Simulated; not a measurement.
# Magnetic order in a calculation of TlFeCuSe₂

TlFeCuSe₂ (space group I4̄m2, No. 119). Collinear spins, PBEsol. Arrows show the moments; their direction in space is only a way to draw them. Other atoms are drawn small. Thin lines mark a cell that repeats in the calculation.

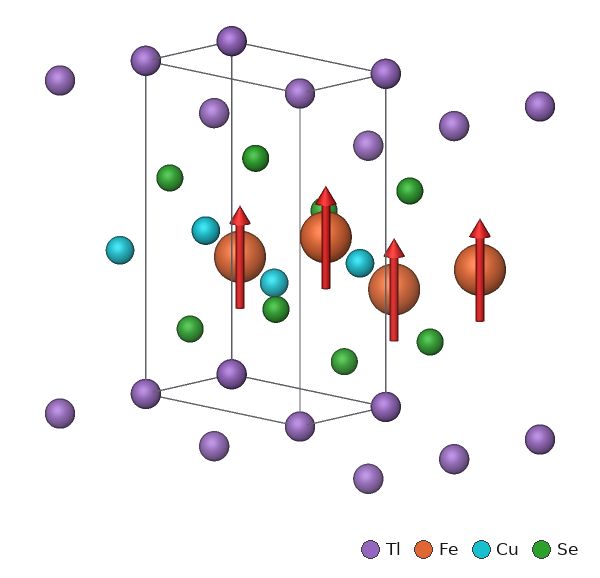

The Fe atoms carry 2.73 μB each, as the program attributes them to the atoms. Weaker moments, up to 0.14 μB on Cu, have no arrow. The cell that ran holds one such atom, so the moments of all Fe atoms are parallel by construction. Whether this order is the lowest in energy takes runs of other orders to tell.

The run (SCF, PBEsol, spin-polarised, TlFeCuSe2, 5 atoms, k-mesh 8×8×8, cutoff 420 eV) took 28 s on 4 threads of Arm Neoverse V2, shared host.
